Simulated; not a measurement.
## What a change does: single-point calculation on AlCu

System: AlCu (R3m, 2 atoms in the cell).
Method of run A: DFT r2SCAN, scalar-relativistic, plane waves, PAW, no spin polarisation.

The structure derives from a Materials Project entry. Text and figures count atoms from 1; the logs count them from 0 in places.

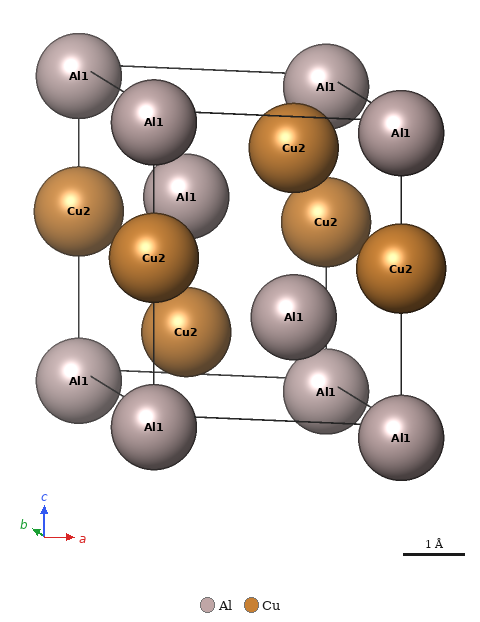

**Figure 1.** The structure (spheres-only view of the cell 3 times as large as that of the calculation, set on its symmetry axes, seen slightly off an axis; atoms are numbered from 1 in the order of the input). An atom can appear more than once, as a periodic image.

### Input, run A
```yaml
crystal:
  lattice:
    - [2.9568445749, 0.0, 0.0]
    - [0.0, 2.9568445749, 0.0]
    - [0.0, 0.0, 2.9568445749]
  atoms:
    - { symbol: Al, position: [-0.0390517834, -0.0390517834, -0.0390517834] }
    - { symbol: Cu, position: [0.51658133, 0.51658133, 0.51658133] }
basis:
  ecutwfc: 500
kpoints:
  mp_grid: { grid: [20, 20, 20] }
hamiltonian:
  xc: r2scan
scf:
  occupations: { method: gaussian, width: 0.15 }
output:
  forces: true
  stress: true
  eigenvalues: true
```

Launched with:
```bash
dft run input.yaml --threads 2 --pin off --max-ram 5120MiB --backend cpu --events-out ev --progress --plain --runs-dir out
```

Hardware: 2 threads of Arm Neoverse V1, 24 GiB of memory available, shared host.

### Output, shortened to warnings, some set-up lines, iterations and results (run A)
```
Basis set: ecut = 500 eV, 691 PW (Γ), exchange–correlation on 96×96×96 points (64 copies of the dense FFT grid, shifted against one another)
Symmetry: 6 space group operations
k-points: 781 of 8000 (time reversal used)
Initial density: superposition of atomic densities (neutral atoms: chi_scale 0, normalization atom), corrected by the library's trained network
[...]
SCF iter   1: F=—  HF=-7171.783075 eV  |F-HF|=—  |Δ(HF+E_count)|=         —  Δρ=2.60e-2  dr2=1.21e-1  dr2_τ=8.05e-3  ethr=1.77e-3  ⟨swp⟩=4.1  Hψ=52282  notcnv=0
SCF iter   2: F=—  HF=-7171.788753 eV  |F-HF|=—  |Δ(HF+E_count)|=   5.68e-3  Δρ=1.50e-2  dr2=2.71e-2  dr2_τ=6.94e-4  ethr=5.52e-4  ⟨swp⟩=2.0  Hψ=25667  notcnv=0  defer=46
SCF iter   3: F=—  HF=-7171.774598 eV  |F-HF|=—  |Δ(HF+E_count)|=   1.42e-2  Δρ=2.48e-3  dr2=2.12e-3  dr2_τ=1.22e-5  ethr=1.23e-4  ⟨swp⟩=2.1  Hψ=19979  notcnv=0  defer=46
SCF iter   4: F=—  HF=-7171.773799 eV  |F-HF|=—  |Δ(HF+E_count)|=   7.99e-4  Δρ=9.85e-4  dr2=1.71e-4  dr2_τ=1.24e-6  ethr=9.66e-6  ⟨swp⟩=2.0  Hψ=17627  notcnv=0  defer=46
SCF iter   5: F=—  HF=-7171.773830 eV  |F-HF|=—  |Δ(HF+E_count)|=   3.06e-5  Δρ=2.18e-4  dr2=1.12e-5  dr2_τ=2.29e-7  ethr=7.77e-7  ⟨swp⟩=2.2  Hψ=16514  notcnv=0  defer=46
SCF iter   6: F=—  HF=-7171.773823 eV  |F-HF|=—  |Δ(HF+E_count)|=   6.62e-6  Δρ=9.08e-5  dr2=2.72e-6  dr2_τ=3.13e-8  ethr=5.11e-8  ⟨swp⟩=2.1  Hψ=16233  notcnv=0  defer=46
SCF iter   7: F=—  HF=-7171.773823 eV  |F-HF|=—  |Δ(HF+E_count)|=   4.44e-7  Δρ=3.16e-5  dr2=1.86e-7  dr2_τ=5.51e-10  ethr=1.24e-8  ⟨swp⟩=2.2  Hψ=15111  notcnv=0  defer=46
SCF iter   8: F=-7171.773823 eV  HF=-7171.773823 eV  |F-HF|=7.54e-9  |Δ(HF+E_count)|=   4.07e-9  Δρ=8.18e-6  dr2=1.07e-8  dr2_τ=5.99e-11  ethr=4.55e-10  ⟨swp⟩=4.3  Hψ=38671  …
SCF 1 converged in 8 iterations: F = -7171.773823 eV  dr2 = 1.07e-8
SCF converged after 8 iterations
Free energy (F): -7171.773823 eV
Harris-Foulkes:  -7171.773823 eV  (|F-HF|=7.54e-9)
Internal energy: -7171.766422 eV  (E = F + TS)
E sigma→0 (E₀):  -7171.770123 eV
Entropy (-TS):   -0.007401 eV (-3.700 meV/atom)
Fermi energy:    13.708369 eV
--- Per-component energies (eV) ---
  E_band       = -449.102146
  E_kinetic    = 325.168807
  E_local      = -5169.666133  (includes V_loc(G=0)·N_el)
  E_nonlocal   = 401.229288
  E_hartree    = 2315.701404
  E_xc         = -122.162132
  E_vxc        = -158.858964  (∫ρ·V_xc dr)
  E_paw        = -2148.339446  (= ΣΔE_a)
  E_vpaw       = -489.137225  (= ΣTr[D̂ρ^β])
  E_aug_tail   = 0.000145  (compensation charges beyond the density's cutoff)
  E_vtau       = 10.769063  (kinetic-family band-sum trace: ∫τ·v_τ [+ j·A + Jᵃ·Aᵃ] dr)
  E_ewald      = -2773.337139
  E_core_change = -0.361216  (= ΣΔE_core)
  E_smearing   = -0.007401  (= −TS)
  E_closure    = 0.000000  (closes the sum)
  Σ components = -7171.773823   (vs F -7171.773823, Δ=0.00e0)
--- Forces (eV/Å), atoms counted from 1 ---
  atom   1  Al     0.93660543     0.93660543     0.93660543
  atom   2  Cu    -0.93662562    -0.93662562    -0.93662562
  max |Σ_I F_I| component: 2.02e-5 eV/Å
--- Stress (GPa, compression-positive) ---
        4.472860       3.688994       3.688994
        3.688994       4.472860       3.688994
        3.688994       3.688994       4.472860
  P = ⅓ Tr σ = 4.4729 GPa (44.729 kbar)
```

The input of run B differs as follows (lines with − go, lines with + come):
```diff
-    - { symbol: Al, position: [-0.0390517834, -0.0390517834, -0.0390517834] }
-    - { symbol: Cu, position: [0.51658133, 0.51658133, 0.51658133] }
+    - { symbol: Al, position: [0.0244073646, 0.0244073646, 0.0244073646] }
+    - { symbol: Cu, position: [0.4896366688, 0.4896366688, 0.4896366688] }
```

Predict how the results change.

With the same functional and potentials, run B lies 66.9 meV per atom lower. The pressure goes from 4.47 to 1.72 GPa. The largest force goes from 1.622 to 0.912 eV/Å. The number of SCF iterations is the same.

### Output, shortened to warnings, some set-up lines, iterations and results (run B)
```
Basis set: ecut = 500 eV, 691 PW (Γ), exchange–correlation on 96×96×96 points (64 copies of the dense FFT grid, shifted against one another)
Symmetry: 6 space group operations
k-points: 781 of 8000 (time reversal used)
Initial density: superposition of atomic densities (neutral atoms: chi_scale 0, normalization atom), corrected by the library's trained network
[...]
SCF iter   1: F=—  HF=-7171.916641 eV  |F-HF|=—  |Δ(HF+E_count)|=         —  Δρ=2.57e-2  dr2=1.18e-1  dr2_τ=7.29e-3  ethr=1.77e-3  ⟨swp⟩=4.1  Hψ=52280  notcnv=0
SCF iter   2: F=—  HF=-7171.922281 eV  |F-HF|=—  |Δ(HF+E_count)|=   5.64e-3  Δρ=1.51e-2  dr2=2.75e-2  dr2_τ=6.78e-4  ethr=5.38e-4  ⟨swp⟩=2.0  Hψ=25666  notcnv=0  defer=46
SCF iter   3: F=—  HF=-7171.908299 eV  |F-HF|=—  |Δ(HF+E_count)|=   1.40e-2  Δρ=2.43e-3  dr2=2.06e-3  dr2_τ=1.22e-5  ethr=1.25e-4  ⟨swp⟩=2.1  Hψ=19998  notcnv=0  defer=46
SCF iter   4: F=—  HF=-7171.907516 eV  |F-HF|=—  |Δ(HF+E_count)|=   7.83e-4  Δρ=9.60e-4  dr2=1.67e-4  dr2_τ=1.19e-6  ethr=9.36e-6  ⟨swp⟩=2.0  Hψ=17587  notcnv=0  defer=46
SCF iter   5: F=—  HF=-7171.907545 eV  |F-HF|=—  |Δ(HF+E_count)|=   2.92e-5  Δρ=1.87e-4  dr2=8.71e-6  dr2_τ=1.98e-7  ethr=7.60e-7  ⟨swp⟩=2.3  Hψ=16647  notcnv=0  defer=46
SCF iter   6: F=—  HF=-7171.907537 eV  |F-HF|=—  |Δ(HF+E_count)|=   7.43e-6  Δρ=8.52e-5  dr2=2.43e-6  dr2_τ=3.05e-8  ethr=3.96e-8  ⟨swp⟩=2.6  Hψ=17500  notcnv=0  defer=46
SCF iter   7: F=—  HF=-7171.907537 eV  |F-HF|=—  |Δ(HF+E_count)|=   3.70e-7  Δρ=2.84e-5  dr2=1.65e-7  dr2_τ=7.16e-10  ethr=1.10e-8  ⟨swp⟩=2.0  Hψ=14512  notcnv=0  defer=46
SCF iter   8: F=-7171.907537 eV  HF=-7171.907537 eV  |F-HF|=7.15e-9  |Δ(HF+E_count)|=   1.48e-9  Δρ=7.83e-6  dr2=1.01e-8  dr2_τ=5.63e-11  ethr=4.55e-10  ⟨swp⟩=4.3  Hψ=38508  …
SCF 1 converged in 8 iterations: F = -7171.907537 eV  dr2 = 1.01e-8
SCF converged after 8 iterations
Free energy (F): -7171.907537 eV
Harris-Foulkes:  -7171.907537 eV  (|F-HF|=7.15e-9)
Internal energy: -7171.900087 eV  (E = F + TS)
E sigma→0 (E₀):  -7171.903812 eV
Entropy (-TS):   -0.007451 eV (-3.725 meV/atom)
Fermi energy:    13.727925 eV
--- Per-component energies (eV) ---
  E_band       = -448.027190
  E_kinetic    = 324.790331
  E_local      = -5163.813509  (includes V_loc(G=0)·N_el)
  E_nonlocal   = 401.032712
  E_hartree    = 2313.464633
  E_xc         = -122.044486
  E_vxc        = -158.662248  (∫ρ·V_xc dr)
  E_paw        = -2148.256226  (= ΣΔE_a)
  E_vpaw       = -489.027548  (= ΣTr[D̂ρ^β])
  E_aug_tail   = 0.000146  (compensation charges beyond the density's cutoff)
  E_vtau       = 10.733352  (kinetic-family band-sum trace: ∫τ·v_τ [+ j·A + Jᵃ·Aᵃ] dr)
  E_ewald      = -2776.712471
  E_core_change = -0.361216  (= ΣΔE_core)
  E_smearing   = -0.007451  (= −TS)
  E_closure    = 0.000000  (closes the sum)
  Σ components = -7171.907537   (vs F -7171.907537, Δ=0.00e0)
--- Forces (eV/Å), atoms counted from 1 ---
  atom   1  Al    -0.52678046    -0.52678046    -0.52678046
  atom   2  Cu     0.52679263     0.52679263     0.52679263
  max |Σ_I F_I| component: 1.22e-5 eV/Å
--- Stress (GPa, compression-positive) ---
        1.723747       1.390875       1.390875
        1.390875       1.723747       1.390875
        1.390875       1.390875       1.723747
  P = ⅓ Tr σ = 1.7237 GPa (17.237 kbar)
```

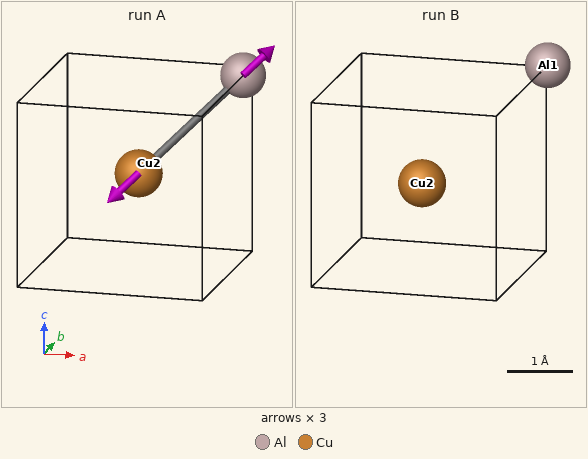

**Figure 2.** The two input geometries at one scale (ball-and-stick view of the cell of the calculation, seen slightly off an axis). The pink arrows on the first give the shifts of the atoms relative to the cell, with their mean removed, magnified 3 times. The largest moves, 0.23 Å, are those of Al1 and Cu2. Largest moves by element: Al 0.23 Å, Cu 0.23 Å. (The mean shift of all atoms is removed.) The cell doesn't change. Among the contacts that change: Al1–Cu2 2.846 → 2.383 Å.

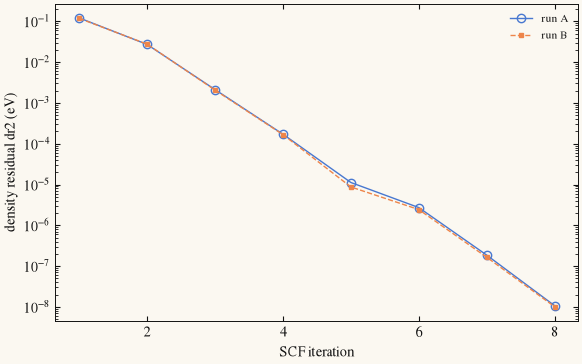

**Figure 3.** Convergence of the two runs: density residual dr2 against the SCF iteration. Run A takes 8 iterations in all, and run B takes 8.

### The two runs side by side

| quantity | run A | run B |
| --- | --- | --- |
| outcome | converged | converged |
| free energy per atom (eV) | −3585.8869 | −3585.9538 |
| energy per atom, smearing taken to zero (eV) | −3585.8851 | −3585.9519 |
| gap on the mesh (eV) | 0.00 | 0.00 |
| pressure (GPa) | 4.47 | 1.72 |
| largest force (eV/Å) | 1.622 | 0.912 |
| SCF iterations | 8 | 8 |
| irreducible k-points | 781 | 781 |
| plane waves at Γ | 691 | 691 |
| wall time (shared host) | 34 s | 34 s |
